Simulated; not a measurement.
# Where V_P (site 1) puts its levels in the gap of CdP2 (Pna2_1), part 2 of 2

Wanted: the transition levels of a vacancy in CdP2 (Pna2_1), from a cell of 24 host atoms with 1 P taken out.

Place-levels on LDA runs: charge-transition levels and formation energies with image-charge correction and potential alignment at the atomic sites; PAW set soft_1.

So far. Step 3 (Levels against the band edges, LDA, a 2×2×2 shifted …): Under LDA the gap is 1.31 eV, (+1/0) 0.59, (0/−1) 0.63 eV. Step 4 (Placing the levels, LDA, cutoff 200): Under LDA the gap is 1.36 eV, (+1/0) 0.65, (0/−1) 0.63 eV; the steps are inverted, so the lowest state changes at (+1/−1) 0.64 eV; the stage before (LDA) gave a gap of 1.31 eV and levels within 0.06 eV of these.

## (5) place-levels, LDA, cutoff 300

Contents of qm1.s1/input.yaml:

```yaml
crystal:
  checkpoint: "../qm1.relax.run"
  host: checkpoint
total_charge: -1
basis:
  ecutwfc: 300
  xc_grid: 2
hamiltonian:
  xc: lda
  pseudopotentials: { kind: paw, paw: { folder: soft_1 }, xc_functional: pbe }
kpoints:
  mp_grid: { grid: [2, 2, 2], shift: [0.5, 0.5, 0.5] }
scf:
  occupations: { method: fixed }
  max_iter: 80
output:
  forces: true
  eigenvalues: true
  charged_corrections:
    epsilon: [9.62, 10.11, 10.42]
    static_epsilon: [11.36, 12.08, 11.43]
    defect_position: [0.416733, 0.680085, 0.313739]
checkpoint:
  write: "../qm1.s1.run"
  compress: false
  write_wavefunctions: false
  write_every: 100000
```

Wall time 4.9 s (8 threads of Arm Neoverse V2, shared host); peak memory 1.1 GiB.

Contents of levels.s1.yaml:

```yaml
host:
  run: host.s1.run
  levels_from: { run: edges.s1.run }
states: [qm1.s1.run, q0_M1.s1.run, qp1.s1.run, qm1_M2.s1.run, qp1_M2.s1.run]
geometry_from:
  qm1.s1.run: qm1.relax.run
  q0_M1.s1.run: q0_M1.relax.run
  qp1.s1.run: qp1.relax.run
  qm1_M2.s1.run: qm1_M2.relax.run
  qp1_M2.s1.run: qp1_M2.relax.run
  host.s1.run: host.relax.run
```

The run is started by

```bash
$ dft place-levels levels.s1.yaml -- --threads 8 --pin off --max-ram 15073MiB
```

Numbers of over 12 decimals in the logs are rounded to 6 here.

Output:

```text
(+1/0) 0.598 eV above the valence edge, 0.720 eV under the conduction edge
(0/-1) 0.626 eV above the valence edge, 0.692 eV under the conduction edge
[...]
[... the lines on each state left out ...]
```

Run time: 0.22 s. Hardware: 8 threads.

Under LDA the gap is 1.32 eV, (+1/0) 0.60, (0/−1) 0.63 eV; the stage before (LDA) gave a gap of 1.36 eV and levels within 0.06 eV of these.

## (6) Levels against the band edges, LDA, cutoff 460

qm1.s2/input.yaml, as its differences from qm1.s1/input.yaml of step 5:

```diff
@@ -5,3 +5,3 @@
 basis:
-  ecutwfc: 300
+  ecutwfc: 460
   xc_grid: 2
@@ -23,3 +23,3 @@
 checkpoint:
-  write: "../qm1.s1.run"
+  write: "../qm1.s2.run"
   compress: false
```

Wall time 9.3 s (8 threads); peak memory 1.8 GiB; 71 s of CPU time.

Contents of levels.s2.yaml:

```yaml
host:
  run: host.s2.run
  levels_from: { run: edges.s2.run }
states: [qm1.s2.run, q0_M1.s2.run, qp1.s2.run, qm1_M2.s2.run, qp1_M2.s2.run]
geometry_from:
  qm1.s2.run: qm1.relax.run
  q0_M1.s2.run: q0_M1.relax.run
  qp1.s2.run: qp1.relax.run
  qm1_M2.s2.run: qm1_M2.relax.run
  qp1_M2.s2.run: qp1_M2.relax.run
  host.s2.run: host.relax.run
```

The run is started by

```bash
$ dft place-levels levels.s2.yaml -- --threads 8 --pin off --max-ram 15073MiB
```

Output:

```text
(+1/0) 0.594 eV above the valence edge, 0.720 eV under the conduction edge
(0/-1) 0.626 eV above the valence edge, 0.687 eV under the conduction edge
[...]
[... the lines on each state left out ...]
```

Elapsed: 0.22 s, on 8 threads.

Under LDA the gap is 1.31 eV, (+1/0) 0.59, (0/−1) 0.63 eV; the stage before (LDA) gave a gap of 1.32 eV and levels within 0.00 eV of these.

## (7) Placing the levels, LDA, cutoff 600

qm1.s3/input.yaml, as its differences from qm1.s2/input.yaml of step 6:

```diff
@@ -5,3 +5,3 @@
 basis:
-  ecutwfc: 460
+  ecutwfc: 600
   xc_grid: 2
@@ -23,3 +23,3 @@
 checkpoint:
-  write: "../qm1.s2.run"
+  write: "../qm1.s3.run"
   compress: false
```

It took 13 s on 8 threads; peak memory 2.4 GiB; 1.7 min of CPU time.

Contents of levels.s3.yaml:

```yaml
host:
  run: host.s3.run
  levels_from: { run: edges.s3.run }
states: [qm1.s3.run, q0_M1.s3.run, qp1.s3.run, qm1_M2.s3.run, qp1_M2.s3.run]
geometry_from:
  qm1.s3.run: qm1.relax.run
  q0_M1.s3.run: q0_M1.relax.run
  qp1.s3.run: qp1.relax.run
  qm1_M2.s3.run: qm1_M2.relax.run
  qp1_M2.s3.run: qp1_M2.relax.run
  host.s3.run: host.relax.run
```

The run is started by

```bash
$ dft place-levels levels.s3.yaml -- --threads 8 --pin off --max-ram 15073MiB
```

Output:

```text
(+1/0) 0.593 eV above the valence edge, 0.720 eV under the conduction edge
(0/-1) 0.626 eV above the valence edge, 0.687 eV under the conduction edge
[...]
[... the lines on each state left out ...]
```

It took 0.2 s on 8 threads.

Under LDA the gap is 1.31 eV, (+1/0) 0.59, (0/−1) 0.63 eV; the stage before (LDA) gave a gap of 1.31 eV and levels within 0.00 eV of these.

## (8) Placing the levels, LDA, cutoff 700

qm1.s4/input.yaml, as its differences from qm1.s3/input.yaml of step 7:

```diff
@@ -5,3 +5,3 @@
 basis:
-  ecutwfc: 600
+  ecutwfc: 700
   xc_grid: 2
@@ -23,3 +23,3 @@
 checkpoint:
-  write: "../qm1.s3.run"
+  write: "../qm1.s4.run"
   compress: false
```

Elapsed: 16 s, on 8 threads; peak memory 2.9 GiB; 2.1 min of CPU time.

Contents of levels.s4.yaml:

```yaml
host:
  run: host.s4.run
  levels_from: { run: edges.s4.run }
states: [qm1.s4.run, q0_M1.s4.run, qp1.s4.run, qm1_M2.s4.run, qp1_M2.s4.run]
geometry_from:
  qm1.s4.run: qm1.relax.run
  q0_M1.s4.run: q0_M1.relax.run
  qp1.s4.run: qp1.relax.run
  qm1_M2.s4.run: qm1_M2.relax.run
  qp1_M2.s4.run: qp1_M2.relax.run
  host.s4.run: host.relax.run
```

The run is started by

```bash
$ dft place-levels levels.s4.yaml -- --threads 8 --pin off --max-ram 15073MiB
```

Output:

```text
(+1/0) 0.593 eV above the valence edge, 0.720 eV under the conduction edge
(0/-1) 0.626 eV above the valence edge, 0.687 eV under the conduction edge
[...]
[... the lines on each state left out ...]
```

It took 0.2 s on 8 threads.

Under LDA the gap is 1.31 eV, (+1/0) 0.59, (0/−1) 0.63 eV; the stage before (LDA) gave a gap of 1.31 eV and levels within 0.00 eV of these.

## (9) place-levels, LDA, cutoff 800

qm1.s5/input.yaml, as its differences from qm1.s4/input.yaml of step 8:

```diff
@@ -5,3 +5,3 @@
 basis:
-  ecutwfc: 700
+  ecutwfc: 800
   xc_grid: 2
@@ -23,3 +23,3 @@
 checkpoint:
-  write: "../qm1.s4.run"
+  write: "../qm1.s5.run"
   compress: false
```

Wall time 19 s (8 threads); peak memory 3.5 GiB.

Contents of levels.s5.yaml:

```yaml
host:
  run: host.s5.run
  levels_from: { run: edges.s5.run }
states: [qm1.s5.run, q0_M1.s5.run, qp1.s5.run, qm1_M2.s5.run, qp1_M2.s5.run]
geometry_from:
  qm1.s5.run: qm1.relax.run
  q0_M1.s5.run: q0_M1.relax.run
  qp1.s5.run: qp1.relax.run
  qm1_M2.s5.run: qm1_M2.relax.run
  qp1_M2.s5.run: qp1_M2.relax.run
  host.s5.run: host.relax.run
```

The run is started by

```bash
$ dft place-levels levels.s5.yaml -- --threads 8 --pin off --max-ram 15073MiB
```

Output:

```text
(+1/0) 0.593 eV above the valence edge, 0.720 eV under the conduction edge
(0/-1) 0.626 eV above the valence edge, 0.687 eV under the conduction edge
[...]
[... the lines on each state left out ...]
```

It took 0.21 s on 8 threads.

Under LDA the gap is 1.31 eV, (+1/0) 0.59, (0/−1) 0.63 eV; the stage before (LDA) gave a gap of 1.31 eV and levels within 0.00 eV of these.

## (10) Side by side

Levels between neighbouring charges, in eV above each run's own valence top:

```csv
,gap (eV),(+1/0),(0/−1),CPU time a state at this stage (restarts are quicker than cold starts)
"LDA, 2×2×2 shifted mesh",1.31,0.59,0.63,1.9 min
cutoff 200 eV,1.36,0.65,0.63,33 s
cutoff 300 eV,1.32,0.60,0.63,59 s
cutoff 460 eV,1.31,0.59,0.63,1.9 min
cutoff 600 eV,1.31,0.59,0.63,2.8 min
cutoff 700 eV,1.31,0.59,0.63,3.4 min
cutoff 800 eV,1.31,0.59,0.63,4.1 min
```

Cost of the single points in the series (mean over the states), on Arm Neoverse V2, shared host:

```csv
setting,threads,wall time,peak memory (GiB),SCF cycles,plane waves
cutoff 200 eV,8,4.6 s,1.1,10,3445
cutoff 300 eV,8,8.1 s,1.8,10,6303
cutoff 460 eV,8,15 s,3.1,10,11897
cutoff 600 eV,8,22 s,4.3,10,17747
cutoff 700 eV,8,26 s,5.3,10,22279
cutoff 800 eV,8,32 s,6.4,10,27331
```

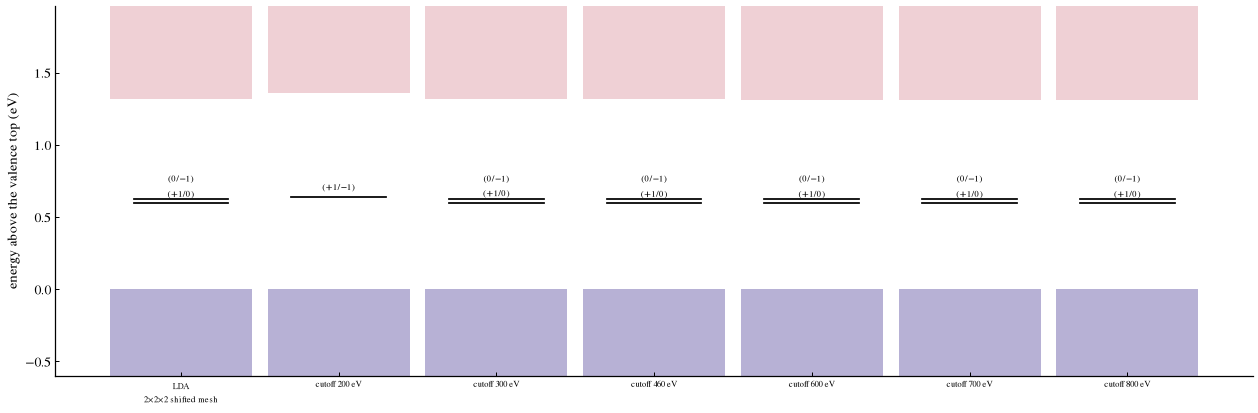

Levels between stable charges at each rung, each against its own band edges (shaded).

## (11) Results

```json
{
 "gap of the host": "1.31 eV (LDA)",
 "level (plus 1/0)": "0.59 eV above the valence top",
 "level (0/minus 1)": "0.63 eV above the valence top",
 "lowest of the charges placed, just above the valence top (0.02 eV)": "+1",
 "lowest of the charges placed, just below the conduction bottom (0.02 eV)": "−1",
 "lowest formation energy at mid-gap of the charges run, Cd-rich": "2.17 eV",
 "lowest formation energy at mid-gap of the charges run, P-rich": "2.35 eV"
}
```

What this shows: Of the charges placed (−1, 0 and +1), the lowest changes at 0.59 eV (+1/0) and 0.63 eV (0/−1) above the valence top, in a gap of 1.31 eV. Charges above +1 and below −1 were not placed, so these runs say nothing of levels that involve them. States placed: +1 at 0 μB and 2 μB; 0 at 1 μB; −1 at 0 μB and 2 μB. Other spin states or structures, where not listed, weren't placed. Against the last setting (cutoff 800 eV) the levels differ by up to 0.06 eV at cutoff 200 eV, 0.00 eV at cutoff 300 eV, 0.00 eV at cutoff 460 eV, 0.00 eV at cutoff 600 eV, 0.00 eV at cutoff 700 eV; coarse members of the series are not the defect's levels. What this leaves open: the images are only 7.4 Å apart; LDA makes the gap too small and tends to spread out bound carriers; spin–orbit coupling, which can matter with heavy atoms, is left out.

[Logs are printed without paths, hosts, clocks, repeated set-up lines and the standing remarks that a program may print on its own settings, such as how far it seeks lower states.]

[Hosts, paths, dates, database ids (printed as entryN), source tags and the programs' standing remarks are cut or masked in the printed files.]

[Where a table of states has a column of steps, it counts the stored structures, which are thinned; the runs took as many ionic steps or more.]

[A defect's name tells the site on which it was built; relaxed atoms can leave that site.]

[For some hosts the program warned that the k-mesh of the response run may be too coarse for force constants and the static dielectric constant; such warnings are not shown here.]
